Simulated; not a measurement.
# Run report: GeH3Br, molecular dynamics

- system: GeH3Br
- method: RKS r2SCAN-d4/6-31G*

The geometry comes from this level: PBE0-D4/def2-TZVP. Figures and captions count atoms from 1; the log counts them from 0 in places.

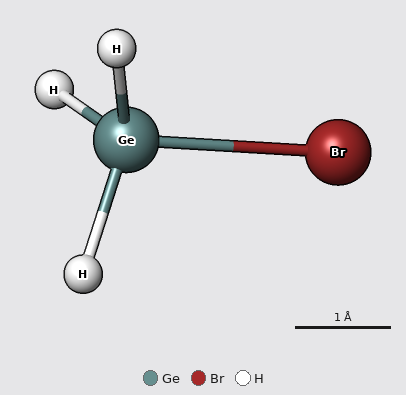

Fig. 1: The structure as given in the input (ball-and-stick view, seen at a tilt). Sticks mark near contacts. Bond lengths as drawn: Br–Ge 2.31 Å and Ge–H 1.53 Å.

### Results in brief

```csv
quantity,value
outcome,finished
mean temperature over the second half,619 K
trajectory,"20 steps, 10 fs"
ensemble,nvt_nose_hoover
temperature in the input,1500 K
time step,0.5 fs
potential energy (last step),−126596.9323 eV
mean-field energy (last step),−126596.9154 eV
dispersion energy (last step),−0.0170 eV
SCF solution under orbital rotations (last step),stable
largest force (length of the vector) (last step),2.847 eV/Å
dipole moment (last step),2.04 D
hardware,"4 threads of Arm Neoverse V2, 23 GiB of memory available, shared host"
wall time,17 s (CPU time 62 s)
peak memory,0.16 GiB
```

### Remarks

So short a trajectory is not equilibrated. The mean temperature stays far from the 1500 K of the thermostat over the second half: the run isn't equilibrated.

### The input
```yaml
crystal:
  periodic: [false, false, false]
  atoms:
    - {symbol: Ge, position_ang: [0.149106, -0.001111, -0.137488]}
    - {symbol: Br, position_ang: [-1.538842, -0.166535, 1.429849]}
    - {symbol: H, position_ang: [0.138593, 1.437103, -0.663841]}
    - {symbol: H, position_ang: [-0.162095, -1.010972, -1.246056]}
    - {symbol: H, position_ang: [1.463238, -0.332185, 0.576036]}
basis:
  gaussian: {orbitals: "6-31G*"}
hamiltonian: {xc: {name: r2SCAN}, dispersion: d4}
md: {timestep: 0.5 fs, n_steps: 20, ensemble: nvt_nose_hoover, temperature: 1500, initial_velocities: maxwell_boltzmann, seed: 79}
```

Launch command:
```bash
dft run in.yaml --threads 4 --pin off --events-out ev --progress --plain --max-ram 10444MiB
```

### The program's output
```
Functional definition: r2SCAN
  name "r2SCAN"
  cite "Furness, Kaplan, Ning, Perdew & Sun, J. Phys. Chem. Lett. 11, 8208 (2020) doi:10.1021/acs.jpclett.0c02405"
  cite "Furness, Kaplan, Ning, Perdew & Sun, J. Phys. Chem. Lett. 11, 9248 (2020) doi:10.1021/acs.jpclett.0c03077"
  parent r2scan
  parameter k0 = 0.174
  parameter k1 = 0.065
  parameter a1 = 4.9479
  exchange = r2scan_x(k0 = k0, k1 = k1, a1 = a1)
  correlation = r2scan_c
853 factors; their error is unknown
mean field evaluation 1: about -126597.0345 eV, gradient 1.6e1 eV
mean field evaluation 2: about -126597.1201 eV, gradient 1.7e1 eV
mean field evaluation 4: about -126597.3685 eV, gradient 6.0e-1 eV
mean field evaluation 8: about -126597.3537 eV, gradient 1.2e-1 eV
mean field -126597.35374364 eV, -4652.3669393104 hartree, gradient 8.2e-6 eV, S^2 0.000000; 0 other end points of the search recorded, 0 dependent functions left out
the calculation of the forces begins
reference -126597.35375334 eV, -4652.3669396670 hartree; 35, 35 occupied and 41, 41 virtual orbitals, 853 factors
md step     0: t =     0.00 fs  T =  1500.0 K  F+E_penalty+E_count = -126597.37065255 eV  E_kin = 0.581670 eV  conserved = -126596.78898256 eV  (23 SCF iters)
these checks for a lower state are left out or cut short: starts, cluster_reference, orbital_swaps, neighbouring_geometries, increment
853 factors; their error is unknown
mean field evaluation 16: about -126597.3643 eV, gradient 5.4e-1 eV
mean field -126597.34916420 eV, -4652.3667710192 hartree, gradient 7.6e-5 eV, S^2 0.000000; 0 other end points of the search recorded, 0 dependent functions left out
[... from here on the field's lines of each further geometry are left out, up to the last ...]
md step     1: t =     0.50 fs  T =  1488.3 K  F+E_penalty+E_count = -126597.36607621 eV  E_kin = 0.577114 eV  conserved = -126596.78896226 eV  (24 SCF iters, 3 dispersion substeps)
md step     2: t =     1.00 fs  T =  1456.7 K  F+E_penalty+E_count = -126597.35378804 eV  E_kin = 0.564886 eV  conserved = -126596.78890250 eV  (24 SCF iters, 3 dispersion substeps)
md step     3: t =     1.50 fs  T =  1407.8 K  F+E_penalty+E_count = -126597.33473271 eV  E_kin = 0.545921 eV  conserved = -126596.78881330 eV  (23 SCF iters, 3 dispersion substeps)
md step     4: t =     2.00 fs  T =  1345.2 K  F+E_penalty+E_count = -126597.31032864 eV  E_kin = 0.521625 eV  conserved = -126596.78870762 eV  (24 SCF iters, 3 dispersion substeps)
md step     5: t =     2.50 fs  T =  1273.0 K  F+E_penalty+E_count = -126597.28225418 eV  E_kin = 0.493662 eV  conserved = -126596.78860131 eV  (24 SCF iters, 3 dispersion substeps)
md step     6: t =     3.00 fs  T =  1195.8 K  F+E_penalty+E_count = -126597.25220628 eV  E_kin = 0.463716 eV  conserved = -126596.78850788 eV  (24 SCF iters, 3 dispersion substeps)
md step     7: t =     3.50 fs  T =  1117.3 K  F+E_penalty+E_count = -126597.22168599 eV  E_kin = 0.433280 eV  conserved = -126596.78843674 eV  (24 SCF iters, 3 dispersion substeps)
md step     8: t =     4.00 fs  T =  1040.5 K  F+E_penalty+E_count = -126597.19184675 eV  E_kin = 0.403502 eV  conserved = -126596.78839196 eV  (24 SCF iters, 3 dispersion substeps)
md step     9: t =     4.50 fs  T =   967.4 K  F+E_penalty+E_count = -126597.16342658 eV  E_kin = 0.375123 eV  conserved = -126596.78837257 eV  (24 SCF iters, 3 dispersion substeps)
md step    10: t =     5.00 fs  T =   898.7 K  F+E_penalty+E_count = -126597.13676124 eV  E_kin = 0.348484 eV  conserved = -126596.78837316 eV  (24 SCF iters, 3 dispersion substeps)
md step    11: t =     5.50 fs  T =   834.5 K  F+E_penalty+E_count = -126597.11185982 eV  E_kin = 0.323600 eV  conserved = -126596.78838707 eV  (24 SCF iters, 3 dispersion substeps)
md step    12: t =     6.00 fs  T =   774.3 K  F+E_penalty+E_count = -126597.08850967 eV  E_kin = 0.300266 eV  conserved = -126596.78840757 eV  (24 SCF iters, 3 dispersion substeps)
md step    13: t =     6.50 fs  T =   717.3 K  F+E_penalty+E_count = -126597.06638491 eV  E_kin = 0.278161 eV  conserved = -126596.78842857 eV  (24 SCF iters, 3 dispersion substeps)
md step    14: t =     7.00 fs  T =   662.6 K  F+E_penalty+E_count = -126597.04514341 eV  E_kin = 0.256947 eV  conserved = -126596.78844537 eV  (24 SCF iters, 3 dispersion substeps)
md step    15: t =     7.50 fs  T =   609.5 K  F+E_penalty+E_count = -126597.02450619 eV  E_kin = 0.236348 eV  conserved = -126596.78845464 eV  (24 SCF iters, 3 dispersion substeps)
md step    16: t =     8.00 fs  T =   557.6 K  F+E_penalty+E_count = -126597.00432156 eV  E_kin = 0.216216 eV  conserved = -126596.78845272 eV  (24 SCF iters, 3 dispersion substeps)
md step    17: t =     8.50 fs  T =   507.0 K  F+E_penalty+E_count = -126596.98462269 eV  E_kin = 0.196586 eV  conserved = -126596.78843703 eV  (24 SCF iters, 3 dispersion substeps)
md step    18: t =     9.00 fs  T =   458.3 K  F+E_penalty+E_count = -126596.96567214 eV  E_kin = 0.177721 eV  conserved = -126596.78840544 eV  (26 SCF iters, 3 dispersion substeps)
md step    19: t =     9.50 fs  T =   413.0 K  F+E_penalty+E_count = -126596.94798923 eV  E_kin = 0.160139 eV  conserved = -126596.78835893 eV  (25 SCF iters, 3 dispersion substeps)
the calculation of the forces begins
reference -126596.91536889 eV, -4652.3508293355 hartree; 35, 35 occupied and 41, 41 virtual orbitals, 853 factors
853 factors; their error is unknown
mean field -126596.91535902 eV, -4652.3508289729 hartree, gradient 6.5e-5 eV, S^2 0.000000; 1 other end points of the search recorded, 0 dependent functions left out
the calculation of the forces begins
reference -126596.91536889 eV, -4652.3508293355 hartree; 35, 35 occupied and 41, 41 virtual orbitals, 853 factors
md step    20: t =    10.00 fs  T =   372.9 K  F+E_penalty+E_count = -126596.93233689 eV  E_kin = 0.144600 eV  conserved = -126596.78830061 eV  (26 SCF iters, 3 dispersion substeps)
```

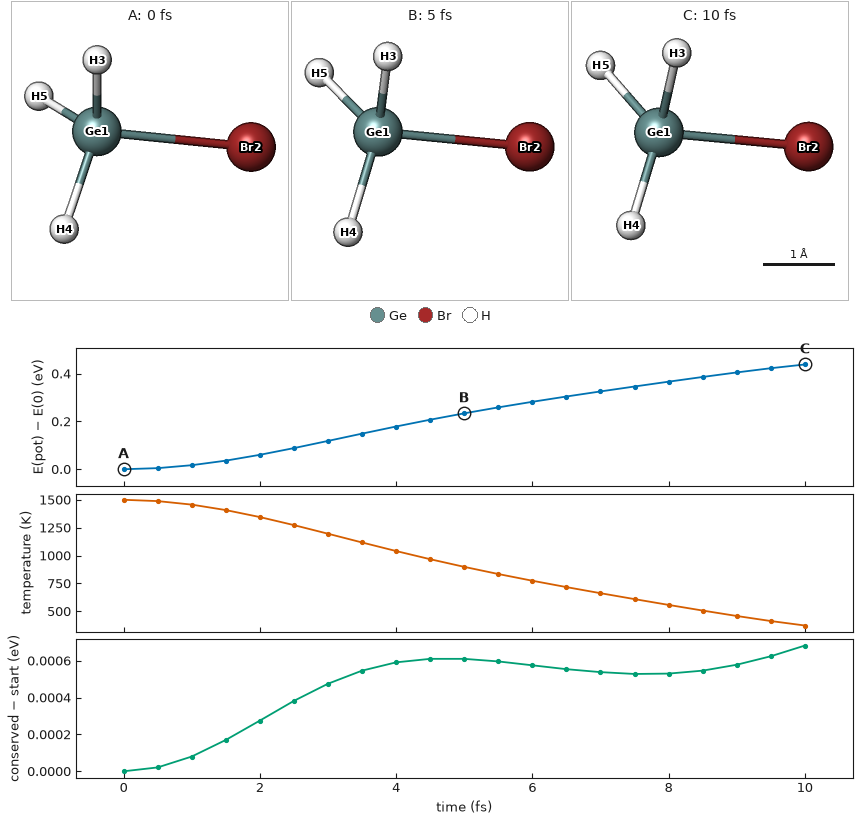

Fig. 2: Frames of the molecular dynamics (ball-and-stick, seen at a tilt) above the curves, on which the letters mark them. The trajectory kept here has 21 frames over 10 fs. The temperature starts at 1500 K, ranges from 373 to 1500 K and averages 619 K over the second half. The potential energy ends 0.438 eV above its first value. The conserved quantity stays within 0.00068 eV. After an unweighted best fit of the last frame on the first, the root-mean-square displacement is 0.17 Å.

```
Total energy: -126596.93234676 eV, -4652.3514532606 hartree
Atom 0 at     0.123599    -0.018119    -0.111833 Å, force     0.871874     2.707845    -0.124947 eV/Å
Atom 1 at    -1.513280    -0.160168     1.403855 Å, force    -0.958723    -0.494011     1.154844 eV/Å
Atom 2 at     0.031583     1.554648    -0.356569 Å, force    -0.106995    -0.747937    -0.490369 eV/Å
Atom 3 at    -0.305244    -0.824701    -1.296440 Å, force     0.246088    -0.514072    -0.464015 eV/Å
Atom 4 at     1.524984     0.084757     0.531180 Å, force    -0.052245    -0.951825    -0.075513 eV/Å
Dipole moment:     0.294307    -0.099361    -0.289057 e Å
```

### Trajectory as extended XYZ (Å, eV, eV/Å), 21 frames, from step=0 to step=20
```
5
Properties=species:S:1:pos:R:3:forces:R:3 step=0 time_fs=0.0 energy=-126597.37065 temperature=1500.0
Ge    0.1491   -0.0011   -0.1375    0.0685   0.0069  -0.0630
Br   -1.5388   -0.1665    1.4298   -0.1187  -0.0116   0.1102
H     0.1386    1.4371   -0.6638    0.0060   0.0462  -0.0226
H    -0.1621   -1.0110   -1.2461   -0.0036  -0.0315  -0.0412
H     1.4632   -0.3322    0.5760    0.0478  -0.0099   0.0166
5
Properties=species:S:1:pos:R:3:forces:R:3 step=1 time_fs=0.5 energy=-126597.36608 temperature=1488.3
Ge    0.1477   -0.0020   -0.1361    0.1042  -0.1276  -0.1176
Br   -1.5374   -0.1662    1.4284   -0.1572  -0.0360   0.1617
H     0.1361    1.4357   -0.6392   -0.0174   0.1826  -0.1169
H    -0.1777   -1.0073   -1.2580    0.0768   0.0655   0.0928
H     1.4727   -0.3004    0.5781   -0.0064  -0.0844  -0.0201
5
Properties=species:S:1:pos:R:3:forces:R:3 step=2 time_fs=1.0 energy=-126597.35379 temperature=1456.7
Ge    0.1463   -0.0029   -0.1347    0.1489  -0.2481  -0.1681
Br   -1.5361   -0.1658    1.4270   -0.1964  -0.0611   0.2139
H     0.1336    1.4347   -0.6149   -0.0415   0.3123  -0.2059
H    -0.1931   -1.0035   -1.2698    0.1554   0.1551   0.2193
H     1.4821   -0.2688    0.5801   -0.0665  -0.1583  -0.0591
5
Properties=species:S:1:pos:R:3:forces:R:3 step=3 time_fs=1.5 energy=-126597.33473 temperature=1407.8
Ge    0.1449   -0.0038   -0.1334    0.2015  -0.3432  -0.2145
Br   -1.5347   -0.1654    1.4256   -0.2362  -0.0866   0.2667
H     0.1309    1.4345   -0.5911   -0.0657   0.4274  -0.2869
H    -0.2081   -0.9993   -1.2810    0.2302   0.2341   0.3339
H     1.4914   -0.2377    0.5820   -0.1299  -0.2317  -0.0991
5
Properties=species:S:1:pos:R:3:forces:R:3 step=4 time_fs=2.0 energy=-126597.31033 temperature=1345.2
Ge    0.1435   -0.0047   -0.1320    0.2605  -0.4028  -0.2571
Br   -1.5333   -0.1651    1.4241   -0.2767  -0.1126   0.3200
H     0.1281    1.4353   -0.5679   -0.0896   0.5200  -0.3577
H    -0.2226   -0.9945   -1.2915    0.2998   0.2998   0.4334
H     1.5004   -0.2070    0.5836   -0.1940  -0.3045  -0.1386
5
Properties=species:S:1:pos:R:3:forces:R:3 step=5 time_fs=2.5 energy=-126597.28225 temperature=1273.0
Ge    0.1421   -0.0056   -0.1307    0.3240  -0.4190  -0.2964
Br   -1.5319   -0.1647    1.4227   -0.3178  -0.1389   0.3739
H     0.1251    1.4374   -0.5456   -0.1125   0.5833  -0.4168
H    -0.2364   -0.9890   -1.3009    0.3627   0.3509   0.5156
H     1.5089   -0.1771    0.5849   -0.2563  -0.3763  -0.1762
5
Properties=species:S:1:pos:R:3:forces:R:3 step=6 time_fs=3.0 energy=-126597.25221 temperature=1195.8
Ge    0.1407   -0.0065   -0.1293    0.3899  -0.3866  -0.3326
Br   -1.5306   -0.1643    1.4213   -0.3595  -0.1654   0.4280
H     0.1218    1.4408   -0.5244   -0.1340   0.6122  -0.4636
H    -0.2493   -0.9827   -1.3090    0.4179   0.3865   0.5788
H     1.5168   -0.1481    0.5858   -0.3143  -0.4467  -0.2107
5
Properties=species:S:1:pos:R:3:forces:R:3 step=7 time_fs=3.5 energy=-126597.22169 temperature=1117.3
Ge    0.1393   -0.0075   -0.1280    0.4564  -0.3035  -0.3654
Br   -1.5292   -0.1640    1.4199   -0.4018  -0.1920   0.4825
H     0.1182    1.4457   -0.5042   -0.1533   0.6044  -0.4983
H    -0.2612   -0.9755   -1.3158    0.4646   0.4062   0.6223
H     1.5239   -0.1202    0.5861   -0.3659  -0.5152  -0.2410
5
Properties=species:S:1:pos:R:3:forces:R:3 step=8 time_fs=4.0 energy=-126597.19185 temperature=1040.5
Ge    0.1380   -0.0084   -0.1267    0.5218  -0.1709  -0.3940
Br   -1.5279   -0.1636    1.4186   -0.4445  -0.2185   0.5371
H     0.1143    1.4521   -0.4852   -0.1700   0.5603  -0.5221
H    -0.2720   -0.9673   -1.3211    0.5023   0.4099   0.6454
H     1.5302   -0.0935    0.5859   -0.4096  -0.5809  -0.2663
5
Properties=species:S:1:pos:R:3:forces:R:3 step=9 time_fs=4.5 energy=-126597.16343 temperature=967.4
Ge    0.1367   -0.0094   -0.1254    0.5846   0.0071  -0.4169
Br   -1.5266   -0.1633    1.4172   -0.4875  -0.2447   0.5916
H     0.1099    1.4598   -0.4674   -0.1838   0.4830  -0.5365
H    -0.2815   -0.9581   -1.3248    0.5305   0.3979   0.6479
H     1.5355   -0.0682    0.5851   -0.4438  -0.6433  -0.2861
5
Properties=species:S:1:pos:R:3:forces:R:3 step=10 time_fs=5.0 energy=-126597.13676 temperature=898.7
Ge    0.1353   -0.0104   -0.1241    0.6438   0.2237  -0.4325
Br   -1.5253   -0.1629    1.4159   -0.5309  -0.2706   0.6461
H     0.1051    1.4686   -0.4510   -0.1941   0.3782  -0.5434
H    -0.2899   -0.9479   -1.3270    0.5488   0.3703   0.6296
H     1.5397   -0.0444    0.5835   -0.4677  -0.7015  -0.2998
5
Properties=species:S:1:pos:R:3:forces:R:3 step=11 time_fs=5.5 energy=-126597.11186 temperature=834.5
Ge    0.1340   -0.0113   -0.1228    0.6984   0.4708  -0.4390
Br   -1.5240   -0.1626    1.4146   -0.5744  -0.2961   0.7003
H     0.0998    1.4784   -0.4358   -0.2008   0.2527  -0.5447
H    -0.2969   -0.9369   -1.3277    0.5571   0.3277   0.5906
H     1.5428   -0.0223    0.5813   -0.4803  -0.7550  -0.3072
5
Properties=species:S:1:pos:R:3:forces:R:3 step=12 time_fs=6.0 energy=-126597.08851 temperature=774.3
Ge    0.1328   -0.0123   -0.1215    0.7478   0.7395  -0.4350
Br   -1.5227   -0.1623    1.4133   -0.6180  -0.3210   0.7540
H     0.0940    1.4888   -0.4220   -0.2037   0.1142  -0.5422
H    -0.3025   -0.9251   -1.3270    0.5551   0.2704   0.5311
H     1.5448   -0.0020    0.5783   -0.4812  -0.8031  -0.3079
5
Properties=species:S:1:pos:R:3:forces:R:3 step=13 time_fs=6.5 energy=-126597.06638 temperature=717.3
Ge    0.1315   -0.0132   -0.1203    0.7913   1.0206  -0.4196
Br   -1.5214   -0.1620    1.4120   -0.6615  -0.3452   0.8073
H     0.0878    1.4994   -0.4094   -0.2029  -0.0296  -0.5373
H    -0.3069   -0.9126   -1.3250    0.5430   0.1993   0.4515
H     1.5456    0.0164    0.5746   -0.4699  -0.8452  -0.3019
5
Properties=species:S:1:pos:R:3:forces:R:3 step=14 time_fs=7.0 energy=-126597.04514 temperature=662.6
Ge    0.1303   -0.0141   -0.1190    0.8286   1.3058  -0.3927
Br   -1.5202   -0.1617    1.4107   -0.7050  -0.3687   0.8598
H     0.0810    1.5100   -0.3981   -0.1983  -0.1718  -0.5310
H    -0.3099   -0.8997   -1.3219    0.5209   0.1156   0.3529
H     1.5453    0.0327    0.5702   -0.4463  -0.8810  -0.2890
5
Properties=species:S:1:pos:R:3:forces:R:3 step=15 time_fs=7.5 energy=-126597.02451 temperature=609.5
Ge    0.1291   -0.0149   -0.1178    0.8590   1.5873  -0.3551
Br   -1.5190   -0.1614    1.4095   -0.7482  -0.3915   0.9116
H     0.0738    1.5201   -0.3881   -0.1903  -0.3066  -0.5242
H    -0.3117   -0.8865   -1.3180    0.4895   0.0208   0.2369
H     1.5439    0.0470    0.5650   -0.4100  -0.9100  -0.2693
5
Properties=species:S:1:pos:R:3:forces:R:3 step=16 time_fs=8.0 energy=-126597.00432 temperature=557.6
Ge    0.1280   -0.0157   -0.1166    0.8816   1.8580  -0.3088
Br   -1.5178   -0.1611    1.4083   -0.7911  -0.4135   0.9625
H     0.0662    1.5296   -0.3794   -0.1789  -0.4295  -0.5172
H    -0.3123   -0.8732   -1.3135    0.4498  -0.0829   0.1062
H     1.5415    0.0591    0.5592   -0.3613  -0.9321  -0.2427
5
Properties=species:S:1:pos:R:3:forces:R:3 step=17 time_fs=8.5 energy=-126596.98462 temperature=507.0
Ge    0.1268   -0.0164   -0.1154    0.8955   2.1114  -0.2573
Br   -1.5166   -0.1609    1.4072   -0.8337  -0.4347   1.0123
H     0.0581    1.5380   -0.3719   -0.1646  -0.5371  -0.5102
H    -0.3119   -0.8601   -1.3088    0.4032  -0.1924  -0.0352
H     1.5383    0.0689    0.5529   -0.3004  -0.9472  -0.2096
5
Properties=species:S:1:pos:R:3:forces:R:3 step=18 time_fs=9.0 energy=-126596.96567 temperature=458.3
Ge    0.1257   -0.0171   -0.1142    0.8993   2.3413  -0.2053
Br   -1.5155   -0.1606    1.4060   -0.8759  -0.4552   1.0611
H     0.0496    1.5451   -0.3656   -0.1476  -0.6269  -0.5034
H    -0.3105   -0.8475   -1.3041    0.3519  -0.3040  -0.1821
H     1.5343    0.0765    0.5460   -0.2278  -0.9553  -0.1703
5
Properties=species:S:1:pos:R:3:forces:R:3 step=19 time_fs=9.5 energy=-126596.94799 temperature=413.0
Ge    0.1246   -0.0176   -0.1130    0.8919   2.5421  -0.1588
Br   -1.5144   -0.1604    1.4049   -0.9176  -0.4749   1.1086
H     0.0407    1.5507   -0.3605   -0.1283  -0.6974  -0.4968
H    -0.3082   -0.8356   -1.2999    0.2985  -0.4129  -0.3277
H     1.5298    0.0818    0.5388   -0.1445  -0.9567  -0.1253
5
Properties=species:S:1:pos:R:3:forces:R:3 step=20 time_fs=10.0 energy=-126596.93234 temperature=372.9
Ge    0.1236   -0.0181   -0.1118    0.8719   2.7078  -0.1249
Br   -1.5133   -0.1602    1.4039   -0.9587  -0.4940   1.1548
H     0.0316    1.5546   -0.3566   -0.1070  -0.7479  -0.4904
H    -0.3052   -0.8247   -1.2964    0.2461  -0.5141  -0.4640
H     1.5250    0.0848    0.5312   -0.0522  -0.9518  -0.0755
```

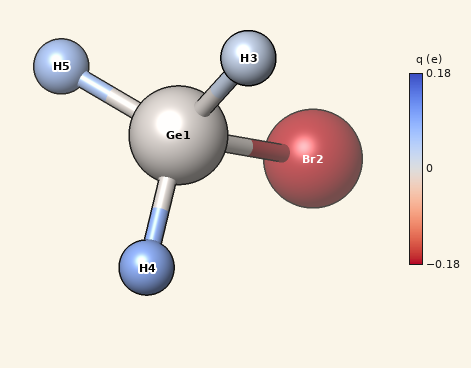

Fig. 3: Mulliken charges, as the colour of each atom (ball-and-stick view, seen at a tilt; atoms are numbered from 1 in the order of the input). By element: Ge −0.01, Br −0.17 and H +0.02 to +0.09 e.
